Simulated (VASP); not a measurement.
# ZrO2 (Fm-3m): a series in a change of volume, part 3 of 3

How do the elastic response and the band edges of ZrO2 follow a change of volume?

VASP 6.6.1, plane waves and PAW; the level of theory is named at each step.

So far. Step 5 (Gap at another level, r2SCAN): The run ends at a pressure of 15.75 GPa.

The database entry behind the starting cell differs from later determinations by our own check (about 0.5 % short), so it need not match the best structure at ambient conditions.

### Step 7. Gap at another level, HSE06

The gap is read on the mesh at a level that opens it further.

Level: HSE06; plane waves and PAW (Zr_sv, O).

INCAR

```
SYSTEM = ZrO2
PREC = Accurate
ENCUT = 600
EDIFF = 1E-05
NELM = 100
ISMEAR = 0
SIGMA = 0.02
LREAL = .FALSE.
ALGO = Normal
LHFCALC = .TRUE.
AEXX = 0.25
GGA = PE
HFSCREEN = 0.2
LASPH = .TRUE.
NBANDS = 16
PRECFOCK = Fast
LWAVE = .FALSE.
LCHARG = .FALSE.
KPAR = 4
```

POSCAR

```
ZrO2
1.0
    0.0000000000      2.4980949780      2.4980949780
    2.4980949780      0.0000000000      2.4980949780
    2.4980949780      2.4980949780      0.0000000000
Zr O
1 2
Direct
    0.0000000000      0.0000000000      0.0000000000
    0.2500000000      0.2500000000      0.2500000000
    0.7500000000      0.7500000000      0.7500000000
```

KPOINTS

```
Automatic mesh
0
Gamma
5 5 5
0 0 0
```

PAW data sets: Zr_sv and O (LDA family, release 64).

On the command line:

```sh
$ mpirun -np 4 vasp_std
```

Log:

```text
[banner, memory and clock lines left out]
running    4 mpi-ranks, on    1 nodes
[...]
[... a notice as in an earlier step ...]

 LDA part: xc-table for (Slater+PW92), standard interpolation
 found WAVECAR, reading the header
 POSCAR, INCAR and KPOINTS ok, starting setup
[...]
reading WAVECAR
 the WAVECAR file was read successfully
 initial charge from wavefunction
 entering main loop
       N       E                     dE             d eps       ncg     rms          rms(c)
DAV:   1    -0.346320170315E+02   -0.34632E+02   -0.20264E+00   320   0.119E+01    0.219E+00
DAV:   2    -0.345878570358E+02    0.44160E-01   -0.13752E-01   344   0.399E+00    0.857E-01
DAV:   3    -0.345836259750E+02    0.42311E-02   -0.70109E-02   368   0.188E+00    0.441E-01
DAV:   4    -0.345839698618E+02   -0.34389E-03   -0.27734E-03   408   0.466E-01    0.266E-01
DAV:   5    -0.345833455582E+02    0.62430E-03   -0.16334E-03   320   0.360E-01    0.119E-01
DAV:   6    -0.345833075500E+02    0.38008E-04   -0.19355E-04   392   0.128E-01    0.618E-02
DAV:   7    -0.345832741759E+02    0.33374E-04   -0.27241E-05   352   0.476E-02    0.358E-02
DAV:   8    -0.345832687534E+02    0.54226E-05   -0.15386E-05   280   0.321E-02
   1 F= -.34583269E+02 E0= -.34583269E+02  d E =-.703557E-92
```

Wall time 1.8 min (4 MPI ranks of AMD EPYC 9R45, shared host); peak memory 0.89 GiB; 4.9 min of CPU time.

Parts of OUTCAR (step 7):

```text
 POSITION                                       TOTAL-FORCE (eV/Angst)
 -----------------------------------------------------------------------------------
      0.00000      0.00000      0.00000        -0.000000     -0.000000      0.000000
      1.24905      1.24905      1.24905         0.000000      0.000000      0.000000
      3.74714      3.74714      3.74714        -0.000000     -0.000000     -0.000000
 -----------------------------------------------------------------------------------
    total drift:                               -0.000000      0.000000      0.000000

  FREE ENERGIE OF THE ION-ELECTRON SYSTEM (eV)
  ---------------------------------------------------
  free  energy   TOTEN  =       -34.5832687534 eV

  energy  without entropy=      -34.5832687534  energy(sigma->0) =      -34.58326875

[... 1 part as in an earlier step ...]

[... 2 further parts left out ...]
[key lines of the parts left out:]
E-fermi :   6.9745
```

Read from the output:

```
energy(sigma→0) of the program : -34.5833 eV
```

### Step 8. The table

Notes on database entries: that of Fm-3m ZrO2 differs from later determinations by our own check (about 0.5 % short).

Hybrid runs start from orbitals of a short LDA run, not shown.

Runs beyond LDA use the data sets made with LDA; this shifts their levels slightly, and their total energies have another zero (at TB-mBJ, which has no energy functional, they mean nothing).

The other members went through these steps as far as the tables show, with the same cutoff and, step by step, the same mesh; 38 runs are not shown. The session took 2.7 core hours (wall time by ranks) on a shared machine.

The dielectric columns come from linear-response runs at LDA on a mesh of 8×8×8, run where the gap exceeds a picked 1.2 eV.

```
volume over the relaxed volume  volume (Å³/atom)  pressure (GPa)  energy above the unstrained row (meV/atom)  gap on the mesh, LDA (eV)  ε∞ (mean)  static ε (mean)  largest Born charge, mean of the diagonal (e)  lowest optical mode (cm⁻¹)  highest mode without LO–TO splitting (cm⁻¹)
                         0.940             9.969          19.070                                      38.017                      3.481      5.772           26.430                                          5.764                     334.353                                      638.281
                         0.960            10.181          12.029                                      16.773                      3.429      5.784           28.916                                          5.755                     312.016                                      618.807
                         0.980            10.393           5.691                                       4.388                      3.376      5.799           32.119                                          5.748                     289.120                                      599.449
                             1            10.605          -0.008                                       0.000                      3.324      5.817           36.066                                          5.742                     266.577                                      581.138
                         1.020            10.817          -5.153                                       2.802                      3.273      5.837           41.143                                          5.736                     244.204                                      563.985
                         1.040            11.029          -9.806                                      12.074                      3.222      5.861           47.935                                          5.732                     221.377                                      547.277
                         1.060            11.241         -13.984                                      27.187                      3.171      5.888           57.539                                          5.729                     197.625                                      530.877
```

A cubic of the pressure in ln(V/V₀) through all rows has the slope −B at V₀: B = 271 GPa, and its curvature gives B′ = 4.2.

Gaps at r2SCAN, read on its mesh alone:

```
volume over the relaxed volume  gap (eV)
                         0.940     4.162
                         0.960     4.101
                         0.980     4.040
                             1     3.980
                         1.020     3.920
                         1.040     3.860
                         1.060     3.801
```

Gaps at TB-mBJ, read on its mesh alone:

```
volume over the relaxed volume  gap (eV)
                         0.940     4.771
                         0.960     4.713
                         0.980     4.652
                             1     4.591
                         1.020     4.531
                         1.040     4.469
                         1.060     4.408
```

Gaps at HSE06, read on its mesh alone, with one row partly withheld:

```
volume over the relaxed volume  gap (eV)
                         0.940     5.529
                         0.960     5.459
                         0.980     5.390
                             1     5.322
                         1.020     5.254
                         1.040         ?
                         1.060     5.118
```

### Step 9. Fit and prediction

The quantity to fit is the gap at HSE06: 5.529, 5.459, 5.390, 5.322, 5.254, 5.118 eV in the rows shown.

Fitting a parabola to the 6 known rows (u: logarithm of the volume ratio) gives E = − 1.290 u² − 3.422 u + 5.322 in eV; the residuals are 9.2e-5 eV r.m.s.

At u = 0.03922 this predicts 5.1856 eV.

### Step 10. Prediction against calculation

The calculation gives 5.1856 eV, so the prediction is right to the last digit shown.

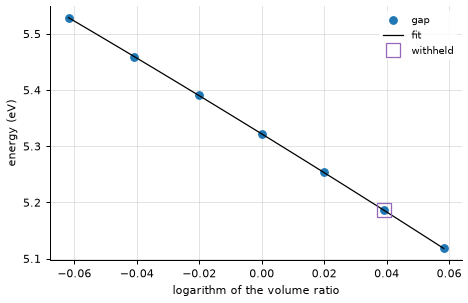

The rows, the fit and the withheld row.

### Step 11. Results

```json
{
  "bulk modulus": "271 GPa",
  "gap of the unstrained cell, r2SCAN": "3.98 eV",
  "gap of the unstrained cell, TB-mBJ": "4.59 eV",
  "gap of the unstrained cell, HSE06": "5.32 eV, about 0.2 eV too wide by its mesh",
  "dE/d ln V of the gap, HSE06": "-3.42 eV",
  "error of the predicted row": "0.0 meV"
}
```

The slope of the energy gives 0.51 GPa at the relaxed volume where the pressure column has -0.01 GPa, a mark of the finite basis. The electronic dielectric constant goes from 5.77 at 0.94 to 5.89 at 1.06 of the relaxed volume; d ln / d ln V = 0.17. The static dielectric constant goes from 26.4 at 0.94 to 57.5 at 1.06 of the relaxed volume; d ln / d ln V = 6.39. The highest mode without LO–TO splitting (cm⁻¹) goes from 638 at 0.94 to 531 at 1.06 of the relaxed volume; d ln / d ln V = -1.53; the highest mode need not be the same one at all volumes. The HSE06 mesh misses a band edge: at LDA it gives a gap 0.20 eV over that of the finer mesh, so the HSE06 gaps are likely too wide by about as much. The small cell hides instabilities at the zone boundary, such as that of this cubic phase. r2SCAN opens gaps somewhat over GGA but leaves them below measured values as a rule. TB-mBJ is a potential fitted for gaps; it has no energy functional, so its total energies and forces mean nothing, and its bands tend to come out too narrow. HSE06 ran on a coarser mesh than the semilocal levels. Temperature, zero-point motion and excitons are left out.

[Lines on the potential files, build, host, timing and source positions are cut from VASP's logs without a mark.]

[Logs are printed without paths, hosts, clocks, repeated set-up lines and the standing remarks that a program may print on its own settings, such as how far it seeks lower states.]

[Hosts, paths, dates, database ids (printed as entryN), source tags and the programs' standing remarks are cut or masked in the printed files.]

[In band tables of VASP the shares of atoms and orbitals are scaled to a sum of 1 inside the atoms' spheres.]
